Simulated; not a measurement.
Molecular dynamics, with input and output: BSiNH₅Cl (part 1 of 2)

- system: BSiNH₅Cl, SMILES NB[SiH2]Cl
- method: RKS revPBE/def2-SVP

The geometry comes from this level: PBE0-D4/def2-TZVP. Figures and captions count atoms from 1; the log counts them from 0 in places.

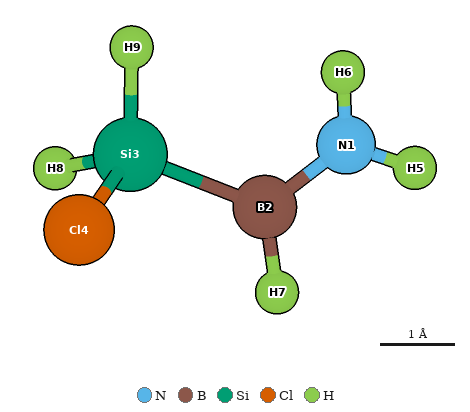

*The input geometry (ball-and-stick view, seen at a tilt; atoms are numbered from 1 in the order of the input).*

Bond lengths as drawn: B–H 1.20 Å, B–N 1.38 Å, B–Si 2.01 Å, Cl–Si 2.07 Å, H–N 1.01 Å and H–Si 1.49 Å.

The input
```yaml
crystal:
  periodic: [false, false, false]
  atoms:
    - {symbol: N, position_ang: [0.342580, 1.619927, -0.105831]}
    - {symbol: B, position_ang: [-0.449629, 0.578423, 0.344772]}
    - {symbol: Si, position_ang: [0.097887, -1.330768, 0.011286]}
    - {symbol: Cl, position_ang: [-1.375617, -2.268895, -1.104942]}
    - {symbol: H, position_ang: [0.105473, 2.589605, 0.031241]}
    - {symbol: H, position_ang: [1.203869, 1.489438, -0.611087]}
    - {symbol: H, position_ang: [-1.461598, 0.845602, 0.926915]}
    - {symbol: H, position_ang: [0.261966, -2.122966, 1.259378]}
    - {symbol: H, position_ang: [1.363370, -1.446667, -0.768831]}
basis:
  gaussian: {orbitals: def2-SVP}
hamiltonian: {xc: {name: revPBE}}
md: {timestep: 1 fs, n_steps: 30, ensemble: nvt_nose_hoover, temperature: 300, initial_velocities: maxwell_boltzmann, seed: 397}
```

Run as:
```bash
dft run in.yaml --threads 2 --pin off --events-out ev --progress --plain --max-ram 4352MiB
```

Output
```
Functional definition: revPBE
  name "revPBE"
  cite "Zhang & Yang, Phys. Rev. Lett. 80, 890 (1998) doi:10.1103/PhysRevLett.80.890"
  cite "Perdew, Burke & Ernzerhof, Phys. Rev. Lett. 77, 3865 (1996) doi:10.1103/PhysRevLett.77.3865"
  parameter kappa = 1.245
  parameter beta = 0.06672455060314922
  exchange = pbe_x(kappa = kappa, mu = beta*pi^2/3)
  correlation = pbe_c(beta = beta)
1007 factors; their error is unknown
mean field evaluation 1: about -22630.9351 eV, gradient 5.4e1 eV
mean field evaluation 2: about -22610.5345 eV, gradient 1.0e2 eV
mean field evaluation 4: about -22637.3099 eV, gradient 6.3e0 eV
mean field evaluation 8: about -22637.4354 eV, gradient 1.2e-1 eV
mean field evaluation 16: about -22637.3717 eV, gradient 1.3e-4 eV
mean field -22637.37167968 eV, -831.9080650665 hartree, gradient 2.6e-5 eV, S^2 0.000000; 0 other end points of the search recorded, 0 dependent functions left out
the calculation of the forces begins
reference -22637.37172379 eV, -831.9080666876 hartree; 24, 24 occupied and 65, 65 virtual orbitals, 1007 factors
md step     0: t =     0.00 fs  T =   300.0 K  F+E_penalty+E_count = -22637.37167968 eV  E_kin = 0.271446 eV  conserved = -22637.10023368 eV  (26 SCF iters)
these checks for a lower state are left out or cut short: starts, cluster_reference, orbital_swaps, neighbouring_geometries, increment
1007 factors; their error is unknown
mean field -22637.36600003 eV, -831.9078563434 hartree, gradient 1.6e-5 eV, S^2 0.000000; 0 other end points of the search recorded, 0 dependent functions left out
the calculation of the forces begins
reference -22637.36604418 eV, -831.9078579657 hartree; 24, 24 occupied and 65, 65 virtual orbitals, 1007 factors
md step     1: t =     1.00 fs  T =   295.4 K  F+E_penalty+E_count = -22637.36600003 eV  E_kin = 0.267256 eV  conserved = -22637.09874364 eV  (28 SCF iters)
[... from here on the SCF iterations and repeated set-up lines of each step are left out, up to the last step ...]
md step     2: t =     2.00 fs  T =   271.1 K  F+E_penalty+E_count = -22637.34372756 eV  E_kin = 0.245302 eV  conserved = -22637.09842686 eV  (29 SCF iters)
md step     3: t =     3.00 fs  T =   233.2 K  F+E_penalty+E_count = -22637.30964443 eV  E_kin = 0.210960 eV  conserved = -22637.09869101 eV  (28 SCF iters)
md step     4: t =     4.00 fs  T =   181.4 K  F+E_penalty+E_count = -22637.26154919 eV  E_kin = 0.164168 eV  conserved = -22637.09740095 eV  (29 SCF iters)
md step     5: t =     5.00 fs  T =   136.0 K  F+E_penalty+E_count = -22637.21850410 eV  E_kin = 0.123058 eV  conserved = -22637.09548743 eV  (29 SCF iters)
md step     6: t =     6.00 fs  T =   125.7 K  F+E_penalty+E_count = -22637.20875816 eV  E_kin = 0.113760 eV  conserved = -22637.09506902 eV  (28 SCF iters)
md step     7: t =     7.00 fs  T =   156.5 K  F+E_penalty+E_count = -22637.23831418 eV  E_kin = 0.141581 eV  conserved = -22637.09685190 eV  (29 SCF iters)
md step     8: t =     8.00 fs  T =   199.6 K  F+E_penalty+E_count = -22637.27995501 eV  E_kin = 0.180589 eV  conserved = -22637.09955968 eV  (28 SCF iters)
md step     9: t =     9.00 fs  T =   213.7 K  F+E_penalty+E_count = -22637.29377761 eV  E_kin = 0.193395 eV  conserved = -22637.10067692 eV  (27 SCF iters)
md step    10: t =    10.00 fs  T =   183.8 K  F+E_penalty+E_count = -22637.26499990 eV  E_kin = 0.166287 eV  conserved = -22637.09911327 eV  (27 SCF iters)
md step    11: t =    11.00 fs  T =   134.1 K  F+E_penalty+E_count = -22637.21795951 eV  E_kin = 0.121356 eV  conserved = -22637.09710067 eV  (27 SCF iters)
md step    12: t =    12.00 fs  T =    97.6 K  F+E_penalty+E_count = -22637.18415993 eV  E_kin = 0.088355 eV  conserved = -22637.09638405 eV  (28 SCF iters)
md step    13: t =    13.00 fs  T =    89.2 K  F+E_penalty+E_count = -22637.17632345 eV  E_kin = 0.080706 eV  conserved = -22637.09627459 eV  (27 SCF iters)
md step    14: t =    14.00 fs  T =   110.0 K  F+E_penalty+E_count = -22637.19548407 eV  E_kin = 0.099488 eV  conserved = -22637.09674861 eV  (29 SCF iters)
md step    15: t =    15.00 fs  T =   150.8 K  F+E_penalty+E_count = -22637.23344877 eV  E_kin = 0.136425 eV  conserved = -22637.09791647 eV  (29 SCF iters)
md step    16: t =    16.00 fs  T =   191.6 K  F+E_penalty+E_count = -22637.27149799 eV  E_kin = 0.173372 eV  conserved = -22637.09921873 eV  (29 SCF iters)
md step    17: t =    17.00 fs  T =   208.9 K  F+E_penalty+E_count = -22637.28770173 eV  E_kin = 0.188995 eV  conserved = -22637.10004688 eV  (29 SCF iters)
md step    18: t =    18.00 fs  T =   188.1 K  F+E_penalty+E_count = -22637.26803649 eV  E_kin = 0.170169 eV  conserved = -22637.09946339 eV  (27 SCF iters)
md step    19: t =    19.00 fs  T =   140.1 K  F+E_penalty+E_count = -22637.22189753 eV  E_kin = 0.126745 eV  conserved = -22637.09697247 eV  (29 SCF iters)
md step    20: t =    20.00 fs  T =   103.7 K  F+E_penalty+E_count = -22637.18667892 eV  E_kin = 0.093811 eV  conserved = -22637.09486577 eV  (29 SCF iters)
md step    21: t =    21.00 fs  T =   109.6 K  F+E_penalty+E_count = -22637.19282538 eV  E_kin = 0.099185 eV  conserved = -22637.09580644 eV  (30 SCF iters)
md step    22: t =    22.00 fs  T =   146.3 K  F+E_penalty+E_count = -22637.22778446 eV  E_kin = 0.132382 eV  conserved = -22637.09778602 eV  (29 SCF iters)
md step    23: t =    23.00 fs  T =   184.5 K  F+E_penalty+E_count = -22637.26246175 eV  E_kin = 0.166921 eV  conserved = -22637.09822213 eV  (29 SCF iters)
md step    24: t =    24.00 fs  T =   213.7 K  F+E_penalty+E_count = -22637.28825701 eV  E_kin = 0.193316 eV  conserved = -22637.09799356 eV  (28 SCF iters)
md step    25: t =    25.00 fs  T =   235.0 K  F+E_penalty+E_count = -22637.30773246 eV  E_kin = 0.212631 eV  conserved = -22637.09858616 eV  (28 SCF iters)
md step    26: t =    26.00 fs  T =   240.6 K  F+E_penalty+E_count = -22637.31334697 eV  E_kin = 0.217679 eV  conserved = -22637.09962142 eV  (28 SCF iters)
md step    27: t =    27.00 fs  T =   218.2 K  F+E_penalty+E_count = -22637.29225091 eV  E_kin = 0.197391 eV  conserved = -22637.09927494 eV  (28 SCF iters)
md step    28: t =    28.00 fs  T =   177.4 K  F+E_penalty+E_count = -22637.25239132 eV  E_kin = 0.160546 eV  conserved = -22637.09666926 eV  (28 SCF iters)
md step    29: t =    29.00 fs  T =   159.2 K  F+E_penalty+E_count = -22637.23325327 eV  E_kin = 0.144051 eV  conserved = -22637.09438691 eV  (27 SCF iters)
these checks for a lower state are left out or cut short: starts, cluster_reference, orbital_swaps, neighbouring_geometries, increment
1007 factors; their error is unknown
mean field -22637.26701376 eV, -831.9042186650 hartree, gradient 1.7e-5 eV, S^2 0.000000; 0 other end points of the search recorded, 0 dependent functions left out
the calculation of the forces begins
reference -22637.26705740 eV, -831.9042202687 hartree; 24, 24 occupied and 65, 65 virtual orbitals, 1007 factors
1007 factors; their error is unknown
mean field evaluation 256: about -22637.3285 eV, gradient 4.7e-1 eV
mean field -22637.26701376 eV, -831.9042186650 hartree, gradient 1.7e-5 eV, S^2 0.000000; 1 other end points of the search recorded, 0 dependent functions left out
the calculation of the forces begins
reference -22637.26705740 eV, -831.9042202687 hartree; 24, 24 occupied and 65, 65 virtual orbitals, 1007 factors
md step    30: t =    30.00 fs  T =   195.0 K  F+E_penalty+E_count = -22637.26701376 eV  E_kin = 0.176472 eV  conserved = -22637.09612234 eV  (27 SCF iters)
```

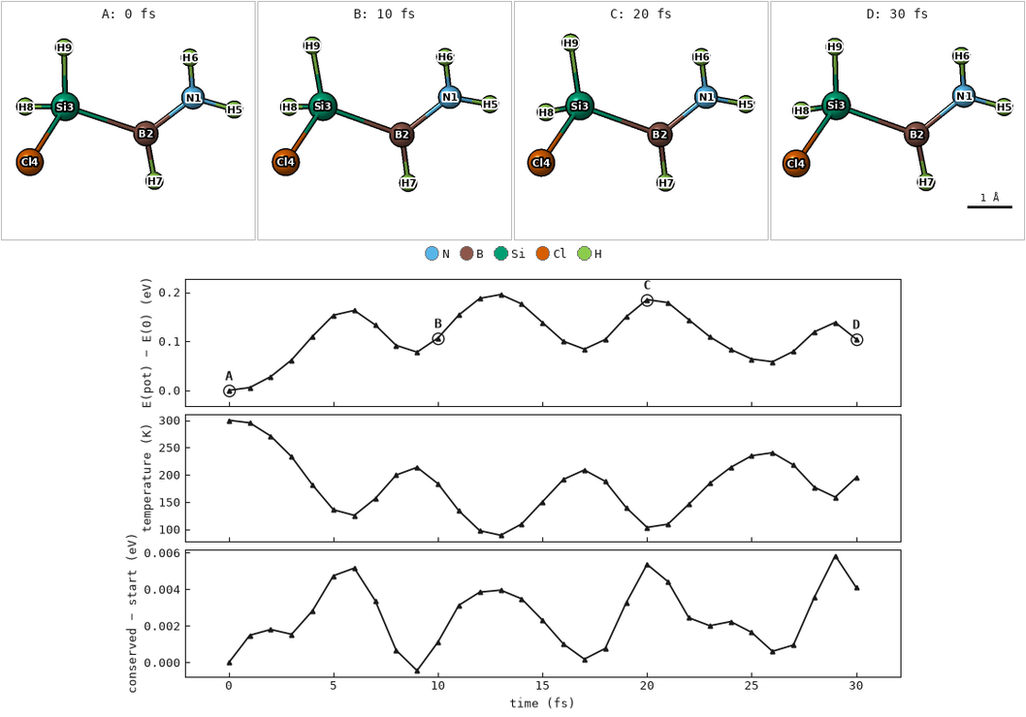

*Frames of the molecular dynamics (ball-and-stick, seen at a tilt) above the curves, on which the letters mark them.*

The trajectory kept here has 31 frames over 30 fs. The temperature starts at 300 K, ranges from 89 to 300 K and averages 179 K over the second half. The potential energy ends 0.105 eV above its first value. The conserved quantity stays within 0.0063 eV. After an unweighted best fit of the last frame on the first, the root-mean-square displacement is 0.08 Å, and Cl4 has moved furthest (0.14 Å).

```
Total energy: -22637.26705740 eV, -831.9042202687 hartree
Atom 0 at     0.400306     1.664179    -0.023453 Å, force    -0.503047    -1.239028    -0.091664 eV/Å
Atom 1 at    -0.476571     0.604588     0.278970 Å, force     0.117477     0.597128     0.525460 eV/Å
Atom 2 at     0.116165    -1.295780    -0.015724 Å, force    -1.417616     0.474922    -1.019776 eV/Å
Atom 3 at    -1.405352    -2.331298    -1.102383 Å, force     0.279545     0.118685     0.035244 eV/Å
Atom 4 at     0.188584     2.617214     0.175477 Å, force    -0.251012     1.198639     0.245068 eV/Å
Atom 5 at     1.258853     1.544663    -0.538438 Å, force     0.568498    -0.037033    -0.281275 eV/Å
Atom 6 at    -1.494516     0.901178     0.917613 Å, force     0.203373    -0.196030    -0.339905 eV/Å
Atom 7 at     0.159900    -1.967488     1.247772 Å, force     0.297192    -0.758705     1.294838 eV/Å
Atom 8 at     1.383535    -1.416295    -0.741297 Å, force     0.705592    -0.158578    -0.367990 eV/Å
Dipole moment:     0.492470     0.692127     0.071686 e Å
```

Trajectory as extended XYZ (Å, eV, eV/Å), 31 frames, from step=0 to step=30
```
9
Properties=species:S:1:pos:R:3:forces:R:3 step=0 time_fs=0.0 energy=-22637.37168 temperature=300.0
N     0.3426    1.6199   -0.1058   -0.0310  -0.0247   0.0222
B    -0.4496    0.5784    0.3448   -0.0145  -0.4295   0.0505
Si    0.0979   -1.3308    0.0113    0.1111   0.2459   0.1809
Cl   -1.3756   -2.2689   -1.1049   -0.5252  -0.3235  -0.3914
H     0.1055    2.5896    0.0312   -0.1448   0.6862   0.0759
H     1.2039    1.4894   -0.6111    0.6004  -0.0433  -0.3469
H    -1.4616    0.8456    0.9269   -0.4308   0.0976   0.2411
H     0.2620   -2.1230    1.2594    0.0857  -0.1875   0.3259
H     1.3634   -1.4467   -0.7688    0.3490  -0.0212  -0.1582
9
Properties=species:S:1:pos:R:3:forces:R:3 step=1 time_fs=1.0 energy=-22637.36600 temperature=295.4
N     0.3443    1.6208   -0.1052   -0.1724  -0.6568   0.1214
B    -0.4525    0.5756    0.3450   -0.0086  -0.1800  -0.0022
Si    0.0960   -1.3275    0.0065    0.4965  -0.2077   0.6577
Cl   -1.3748   -2.2695   -1.1034   -0.5466  -0.3490  -0.4076
H     0.1228    2.5811    0.0484   -0.2567   1.1625   0.1416
H     1.2027    1.4819   -0.6070    0.7238  -0.0472  -0.4140
H    -1.4720    0.8390    0.9287   -0.2866   0.0705   0.1773
H     0.2677   -2.1248    1.3007   -0.0164   0.1630  -0.2562
H     1.3857   -1.4744   -0.7637    0.0669   0.0447  -0.0179
9
Properties=species:S:1:pos:R:3:forces:R:3 step=2 time_fs=2.0 energy=-22637.34373 temperature=271.1
N     0.3458    1.6213   -0.1045   -0.1277  -0.7642   0.1127
B    -0.4554    0.5725    0.3453   -0.0676   0.0807  -0.0126
Si    0.0942   -1.3242    0.0019    0.8572  -0.5802   1.0104
Cl   -1.3742   -2.2703   -1.1020   -0.5633  -0.3715  -0.4203
H     0.1376    2.5838    0.0670   -0.2219   1.0577   0.1181
H     1.2084    1.4740   -0.6069    0.5186   0.0099  -0.2885
H    -1.4852    0.8330    0.9321   -0.0823   0.0285   0.0785
H     0.2733   -2.1251    1.3395   -0.1001   0.4197  -0.7113
H     1.4086   -1.5018   -0.7588   -0.2128   0.1194   0.1130
9
Properties=species:S:1:pos:R:3:forces:R:3 step=3 time_fs=3.0 energy=-22637.30964 temperature=233.2
N     0.3473    1.6213   -0.1037    0.0278  -0.3873   0.0785
B    -0.4583    0.5696    0.3455   -0.1456   0.3275  -0.0058
Si    0.0928   -1.3212   -0.0023    1.1501  -0.8559   1.2443
Cl   -1.3738   -2.2711   -1.1008   -0.5760  -0.3913  -0.4302
H     0.1503    2.5966    0.0866   -0.0818   0.4392  -0.0089
H     1.2191    1.4661   -0.6095    0.1059   0.1090  -0.0423
H    -1.4992    0.8273    0.9363    0.1314  -0.0144  -0.0274
H     0.2779   -2.1214    1.3715   -0.1630   0.5780  -1.0200
H     1.4295   -1.5280   -0.7527   -0.4488   0.1953   0.2118
9
Properties=species:S:1:pos:R:3:forces:R:3 step=4 time_fs=4.0 energy=-22637.26155 temperature=181.4
N     0.3488    1.6209   -0.1028    0.1862   0.1447   0.0805
B    -0.4613    0.5669    0.3457   -0.1963   0.5443  -0.0083
Si    0.0917   -1.3184   -0.0061    1.3531  -1.0366   1.3826
Cl   -1.3734   -2.2720   -1.0996   -0.5853  -0.4082  -0.4377
H     0.1622    2.6136    0.1062    0.0653  -0.3195  -0.1803
H     1.2308    1.4593   -0.6126   -0.3101   0.2070   0.2044
H    -1.5119    0.8215    0.9402    0.3103  -0.0463  -0.1158
H     0.2809   -2.1121    1.3938   -0.2063   0.6502  -1.1928
H     1.4461   -1.5523   -0.7447   -0.6169   0.2644   0.2675
9
Properties=species:S:1:pos:R:3:forces:R:3 step=5 time_fs=5.0 energy=-22637.21850 temperature=136.0
N     0.3504    1.6207   -0.1019    0.2566   0.5339   0.1389
B    -0.4646    0.5648    0.3459   -0.1868   0.7209  -0.0400
Si    0.0911   -1.3160   -0.0094    1.4566  -1.1261   1.4435
Cl   -1.3733   -2.2731   -1.0986   -0.5916  -0.4225  -0.4429
H     0.1748    2.6275    0.1241    0.1507  -0.8828  -0.3224
H     1.2395    1.4545   -0.6137   -0.5721   0.2661   0.3592
H    -1.5216    0.8152    0.9431    0.4245  -0.0593  -0.1700
H     0.2820   -2.0967    1.4046   -0.2321   0.6492  -1.2435
H     1.4568   -1.5741   -0.7341   -0.7058   0.3205   0.2771
9
Properties=species:S:1:pos:R:3:forces:R:3 step=6 time_fs=6.0 energy=-22637.20876 temperature=125.7
N     0.3522    1.6208   -0.1009    0.1856   0.6460   0.2501
B    -0.4680    0.5633    0.3461   -0.1011   0.8498  -0.1116
Si    0.0910   -1.3140   -0.0123    1.4561  -1.1242   1.4318
Cl   -1.3733   -2.2742   -1.0977   -0.5948  -0.4340  -0.4456
H     0.1888    2.6330    0.1388    0.1544  -1.0941  -0.3877
H     1.2428    1.4522   -0.6113   -0.6070   0.2667   0.3794
H    -1.5273    0.8084    0.9443    0.4588  -0.0502  -0.1814
H     0.2809   -2.0750    1.4035   -0.2414   0.5814  -1.1763
H     1.4607   -1.5929   -0.7208   -0.7107   0.3585   0.2415
9
Properties=species:S:1:pos:R:3:forces:R:3 step=7 time_fs=7.0 energy=-22637.23831 temperature=156.5
N     0.3541    1.6214   -0.0997   -0.0355   0.4522   0.3935
B    -0.4715    0.5625    0.3462    0.0605   0.9256  -0.2244
Si    0.0914   -1.3124   -0.0146    1.3482  -1.0262   1.3379
Cl   -1.3735   -2.2755   -1.0969   -0.5945  -0.4427  -0.4456
H     0.2043    2.6280    0.1499    0.0833  -0.9160  -0.3541
H     1.2403    1.4525   -0.6054   -0.4091   0.2048   0.2621
H    -1.5285    0.8010    0.9437    0.4103  -0.0192  -0.1484
H     0.2774   -2.0477    1.3912   -0.2338   0.4468  -0.9835
H     1.4578   -1.6082   -0.7052   -0.6295   0.3747   0.1625
9
Properties=species:S:1:pos:R:3:forces:R:3 step=8 time_fs=8.0 energy=-22637.27996 temperature=199.6
N     0.3560    1.6223   -0.0983   -0.3603  -0.0226   0.5282
B    -0.4749    0.5625    0.3461    0.2830   0.9450  -0.3702
Si    0.0923   -1.3111   -0.0165    1.1314  -0.8259   1.1419
Cl   -1.3738   -2.2769   -1.0962   -0.5902  -0.4484  -0.4425
H     0.2205    2.6142    0.1576   -0.0438  -0.3787  -0.2183
H     1.2338    1.4547   -0.5969   -0.0372   0.0925   0.0416
H    -1.5259    0.7935    0.9418    0.2881   0.0299  -0.0754
H     0.2717   -2.0161    1.3695   -0.2078   0.2419  -0.6490
H     1.4490   -1.6199   -0.6881   -0.4632   0.3663   0.0436
9
Properties=species:S:1:pos:R:3:forces:R:3 step=9 time_fs=9.0 energy=-22637.29378 temperature=213.7
N     0.3577    1.6232   -0.0965   -0.6764  -0.6623   0.5993
B    -0.4781    0.5635    0.3456    0.5344   0.9083  -0.5304
Si    0.0936   -1.3101   -0.0180    0.8126  -0.5247   0.8258
Cl   -1.3743   -2.2785   -1.0956   -0.5810  -0.4508  -0.4359
H     0.2364    2.5969    0.1632   -0.1924   0.3764  -0.0104
H     1.2270    1.4578   -0.5880    0.3714  -0.0375  -0.2020
H    -1.5205    0.7863    0.9391    0.1143   0.0898   0.0251
H     0.2640   -1.9823    1.3415   -0.1633  -0.0319  -0.1634
H     1.4356   -1.6281   -0.6705   -0.2197   0.3328  -0.1080
```

Cost: the run behind this (9 atoms in its input) took 39 s of wall time on 2 threads of Arm Neoverse V2. The host was shared, so the time is rough. The program was a development build.
